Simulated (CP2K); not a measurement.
# revPBE-D3(BJ)/TZV2P-MOLOPT-PBE-GTH (core potential) run of C2H3N (acetonitrile)

Aim: the energy change on altering one bond length of C2H3N (acetonitrile) at revPBE-D3(BJ)/TZV2P-MOLOPT-PBE-GTH (core potential), from 2 runs. 

The calculation is run with CP2K 2026.2.

1 further run of the same task is left out (set aside as unsound or not needed).

**Experimental background.**

NIST CCCBDB quotes, for the gas: dipole moment 3.92 D.

The results are compared with them further down.

### 1 The system as given

The species is C2H3N (6 atoms), meant as a singlet with charge 0. As SMILES, `CC#N`. The coordinates come from a PBE0-D4/def2-TZVP relaxation.

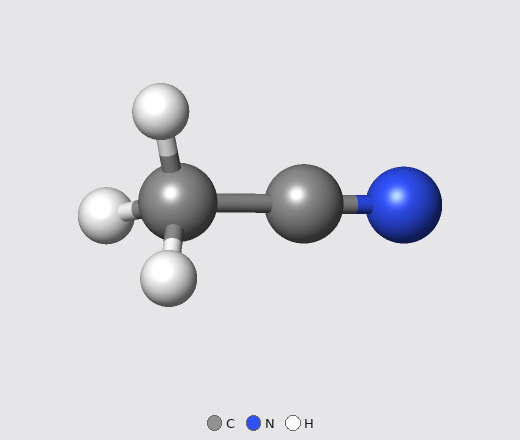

The structure, seen from a chosen angle (carbon grey, nitrogen blue, hydrogen white).

### 2 The energy at revPBE-D3(BJ)/TZV2P-MOLOPT-PBE-GTH (core potential)

The input, molecule.xyz:

```xyz
6

C     -0.280940     0.335300    -0.214270
C      0.554920    -0.662210     0.423280
N      1.217610    -1.453160     0.928690
H      0.116120     0.582760    -1.199830
H     -1.297020    -0.044950    -0.329220
H     -0.310690     1.242250     0.391350
```

The input, calc.inp:

```
&GLOBAL
 PROJECT calc
 RUN_TYPE ENERGY
 PRINT_LEVEL MEDIUM
&END GLOBAL
&FORCE_EVAL
 METHOD Quickstep
 &DFT
  BASIS_SET_FILE_NAME BASIS_MOLOPT_UZH
  POTENTIAL_FILE_NAME POTENTIAL_UZH
  CHARGE 0
  MULTIPLICITY 1
  &QS
   METHOD GPW
   EPS_DEFAULT 1.0E-10
  &END QS
  &MGRID
   CUTOFF 400
   REL_CUTOFF 50
   NGRIDS 4
  &END MGRID
  &POISSON
   PERIODIC NONE
   POISSON_SOLVER MULTIPOLE
  &END POISSON
  &SCF
   SCF_GUESS ATOMIC
   EPS_SCF 1.0E-06
   MAX_SCF 100
   ADDED_MOS 10
   &DIAGONALIZATION
    ALGORITHM STANDARD
   &END DIAGONALIZATION
   &MIXING
    METHOD DIRECT_P_MIXING
    ALPHA 0.4
   &END MIXING
  &END SCF
  &XC
   &XC_FUNCTIONAL
    &PBE
     PARAMETRIZATION REVPBE
    &END PBE
   &END XC_FUNCTIONAL
   &VDW_POTENTIAL
    POTENTIAL_TYPE PAIR_POTENTIAL
    &PAIR_POTENTIAL
     TYPE DFTD3(BJ)
     PARAMETER_FILE_NAME dftd3.dat
     REFERENCE_FUNCTIONAL revPBE
     R_CUTOFF 15
    &END PAIR_POTENTIAL
   &END VDW_POTENTIAL
  &END XC
  &PRINT
   &MOMENTS
    PERIODIC F
    REFERENCE COM
    MAX_MOMENT 1
   &END MOMENTS
   &MO ON
    ENERGIES T
    OCCUPATION_NUMBERS T
    NDIGITS 6
    &EACH
     QS_SCF 0
    &END EACH
    ADD_LAST NUMERIC
   &END MO
   &HIRSHFELD OFF
   &END HIRSHFELD
  &END PRINT
 &END DFT
 &SUBSYS
  &CELL
   ABC [angstrom] 9.5 9.7 9.1
   PERIODIC NONE
  &END CELL
  &TOPOLOGY
   COORD_FILE_NAME molecule.xyz
   COORD_FILE_FORMAT XYZ
   &CENTER_COORDINATES
   &END CENTER_COORDINATES
  &END TOPOLOGY
  &KIND C
   BASIS_SET TZV2P-MOLOPT-PBE-GTH-q4
   POTENTIAL GTH-PBE-q4
  &END KIND
  &KIND N
   BASIS_SET TZV2P-MOLOPT-PBE-GTH-q5
   POTENTIAL GTH-PBE-q5
  &END KIND
  &KIND H
   BASIS_SET TZV2P-MOLOPT-PBE-GTH-q1
   POTENTIAL GTH-PBE-q1
  &END KIND
 &END SUBSYS
&END FORCE_EVAL
```

The run is started by

```sh
$ OMP_NUM_THREADS=1 cp2k.psmp -i calc.inp -o calc.out
```

The log of the run:

```text
CP2K| version string:                                       CP2K version 2026.2
[...]
 GLOBAL| Method name                                                        CP2K
[...]
 GLOBAL| Run type                                                         ENERGY
[...]
 DFT| Spin restricted Kohn-Sham (RKS) calculation                            RKS
 DFT| Multiplicity                                                             1
[...]
 DFT| Charge                                                                   0
[...]
 FUNCTIONAL| PBE:
[...]
 QS| Method:                                                                 GPW
[...]
 QS| Density cutoff [a.u.]:                                                200.0
[...]
 QS| Relative density cutoff [a.u.]:                                        25.0
[...]
                             - Atoms:                                          6
[...]
                             - Spherical basis functions:                    129
[...]
 Number of electrons:                                                         16
[...]
     1 P_Mix/Diag. 0.40E+00    0.8     0.77443622       -22.6376267278 -2.26E+01
[...]
    14 DIIS/Diag.  0.14E-05    0.8     0.00000071       -23.1310037300  1.10E-13
  *** SCF run converged in    14 steps ***
[...]
  Overlap energy of the core charge distribution:               0.00000918880520
  Self energy of the core charge distribution:                -55.72985421438638
  Core Hamiltonian energy:                                     17.04232471892137
  Hartree energy:                                              22.61733734937122
  Exchange-correlation energy:                                 -7.05321695094408
  Dispersion energy:                                           -0.00760382179098
  Total energy:                                               -23.13100373002365
[...]
                     Mulliken Population Analysis
 #  Atom  Element  Kind  Atomic population                           Net charge
       1     C        1          3.902922                              0.097078
       2     C        1          3.589766                              0.410234
       3     N        2          5.577743                             -0.577743
       4     H        3          0.976513                              0.023487
       5     H        3          0.976625                              0.023375
       6     H        3          0.976431                              0.023569
 # Total charge                             16.000000                 -0.000000
[...]
  Dipole moment [Debye]
    X= -0.2286545E+01 Y=  0.2727551E+01 Z= -0.1748019E+01  Total=      3.9652735
 ENERGY| Total FORCE_EVAL ( QS ) energy [hartree]            -23.131003730023650
[...]
```

It took 13 s on 1 thread of Arm Neoverse V2, shared host; peak memory 0.74 GiB.

### 3 The distorted shape at the same level

The input, job.inp:

```
&GLOBAL
    PROJECT job
    RUN_TYPE ENERGY
    PRINT_LEVEL MEDIUM
&END GLOBAL
&FORCE_EVAL
    METHOD QS
    &DFT
        BASIS_SET_FILE_NAME BASIS_MOLOPT_UZH
        POTENTIAL_FILE_NAME POTENTIAL_UZH
        &QS
            METHOD GPW
            EPS_DEFAULT 1.0E-10
        &END QS
        &MGRID
            CUTOFF 400
            REL_CUTOFF 50
            NGRIDS 4
        &END MGRID
        &POISSON
            PERIODIC NONE
            POISSON_SOLVER MULTIPOLE
        &END POISSON
        &SCF
            SCF_GUESS ATOMIC
            EPS_SCF 1.0E-06
            MAX_SCF 80
            ADDED_MOS 10
            &DIAGONALIZATION
                ALGORITHM STANDARD
            &END DIAGONALIZATION
            &MIXING
                METHOD PULAY_MIXING
                ALPHA 0.3
                NBUFFER 4
            &END MIXING
        &END SCF
        &XC
            &XC_FUNCTIONAL
                &PBE
                    PARAMETRIZATION REVPBE
                &END PBE
            &END XC_FUNCTIONAL
            &VDW_POTENTIAL
                POTENTIAL_TYPE PAIR_POTENTIAL
                &PAIR_POTENTIAL
                    TYPE DFTD3(BJ)
                    PARAMETER_FILE_NAME dftd3.dat
                    REFERENCE_FUNCTIONAL revPBE
                    R_CUTOFF 15
                &END PAIR_POTENTIAL
            &END VDW_POTENTIAL
        &END XC
        &PRINT
            &MOMENTS
                PERIODIC F
                REFERENCE COM
                MAX_MOMENT 1
            &END MOMENTS
            &MO ON
                ENERGIES T
                OCCUPATION_NUMBERS T
                NDIGITS 6
                &EACH
                    QS_SCF 0
                &END EACH
                ADD_LAST NUMERIC
            &END MO
            &HIRSHFELD OFF
            &END HIRSHFELD
        &END PRINT
    &END DFT
    &SUBSYS
        &CELL
            ABC 9.9 10.2 9.4
            PERIODIC NONE
        &END CELL
        &COORD
            C     -0.698877     0.834063    -0.533050
            C      0.554920    -0.662210     0.423280
            N      1.217610    -1.453160     0.928690
            H     -0.301817     1.081523    -1.518610
            H     -1.714957     0.453813    -0.648000
            H     -0.728627     1.741013     0.072570
        &END COORD
        &TOPOLOGY
            &CENTER_COORDINATES
            &END CENTER_COORDINATES
        &END TOPOLOGY
        &KIND C
            BASIS_SET TZV2P-MOLOPT-PBE-GTH-q4
            POTENTIAL GTH-PBE-q4
        &END KIND
        &KIND N
            BASIS_SET TZV2P-MOLOPT-PBE-GTH-q5
            POTENTIAL GTH-PBE-q5
        &END KIND
        &KIND H
            BASIS_SET TZV2P-MOLOPT-PBE-GTH-q1
            POTENTIAL GTH-PBE-q1
        &END KIND
    &END SUBSYS
&END FORCE_EVAL
```

The run is started by

```sh
$ OMP_NUM_THREADS=1 cp2k.psmp -i job.inp -o job.out
```

The log of the run:

```text
CP2K| version string:                                       CP2K version 2026.2
[...]
 GLOBAL| Method name                                                        CP2K
[...]
 GLOBAL| Run type                                                         ENERGY
[...]
 DFT| Spin restricted Kohn-Sham (RKS) calculation                            RKS
 DFT| Multiplicity                                                             1
[...]
 DFT| Charge                                                                   0
[...]
 FUNCTIONAL| PBE:
[...]
 QS| Method:                                                                 GPW
[...]
 QS| Density cutoff [a.u.]:                                                200.0
[...]
 QS| Relative density cutoff [a.u.]:                                        25.0
[...]
                             - Atoms:                                          6
[...]
                             - Spherical basis functions:                    129
[...]
 Number of electrons:                                                         16
[...]
     1 NoMix/Diag. 0.30E+00    0.8     0.72521445       -22.4530512491 -2.25E+01
[...]
    26 Pulay/Diag. 0.30E+00    1.0     0.00000097       -23.0297426970  2.49E-06
  *** SCF run converged in    26 steps ***
[...]
  Overlap energy of the core charge distribution:               0.00000912649600
  Self energy of the core charge distribution:                -55.72985421438638
  Core Hamiltonian energy:                                     16.58061197759354
  Hartree energy:                                              23.00702960392818
  Exchange-correlation energy:                                 -6.88009700723168
  Dispersion energy:                                           -0.00744218343324
  Total energy:                                               -23.02974269703357
[...]
                     Mulliken Population Analysis
 #  Atom  Element  Kind  Atomic population                           Net charge
       1     C        1          3.951053                              0.048947
       2     C        1          3.736177                              0.263823
       3     N        2          5.492226                             -0.492226
       4     H        3          0.940205                              0.059795
       5     H        3          0.940108                              0.059892
       6     H        3          0.940231                              0.059769
 # Total charge                             16.000000                  0.000000
[...]
  Dipole moment [Debye]
    X= -0.2850394E+01 Y=  0.3400220E+01 Z= -0.2179014E+01  Total=      4.9431107
 ENERGY| Total FORCE_EVAL ( QS ) energy [hartree]            -23.029742697033573
[...]
```

Run time: 26 s. Hardware: 1 thread of Arm Neoverse V2, shared host; peak memory 1 GiB.

### 4 What came out

Level: revPBE-D3(BJ)/TZV2P-MOLOPT-PBE-GTH (core potential).

| quantity | value |
| --- | --- |
| first shape: total energy | -23.13100 Eh |
| first shape: dipole moment | 3.97 D |
| first shape: HOMO energy | -8.04 eV |
| first shape: LUMO energy | -0.06 eV |
| first shape: HOMO–LUMO gap | 7.98 eV |
| first shape: dispersion energy | -19.96 kJ/mol |
| distorted shape: total energy | -23.02974 Eh |
| distorted shape: dipole moment | 4.94 D |
| distorted shape: HOMO energy | -8.22 eV |
| distorted shape: LUMO energy | -3.75 eV |
| distorted shape: HOMO–LUMO gap | 4.47 eV |
| distorted shape: dispersion energy | -19.54 kJ/mol |
| energy change with the C1–C2 bond stretched from 1.449 to 2.174 Å | 2.755 eV |

In words: With the C1–C2 bond stretched from 1.449 to 2.174 Å the energy rises by 2.76 eV (64 kcal/mol). The first shape isn't relaxed at this level, so the change isn't measured from a minimum. The measured dipole moment is 3.92 D (NIST CCCBDB); the computed value is 0.05 D (1.2 %) too high.
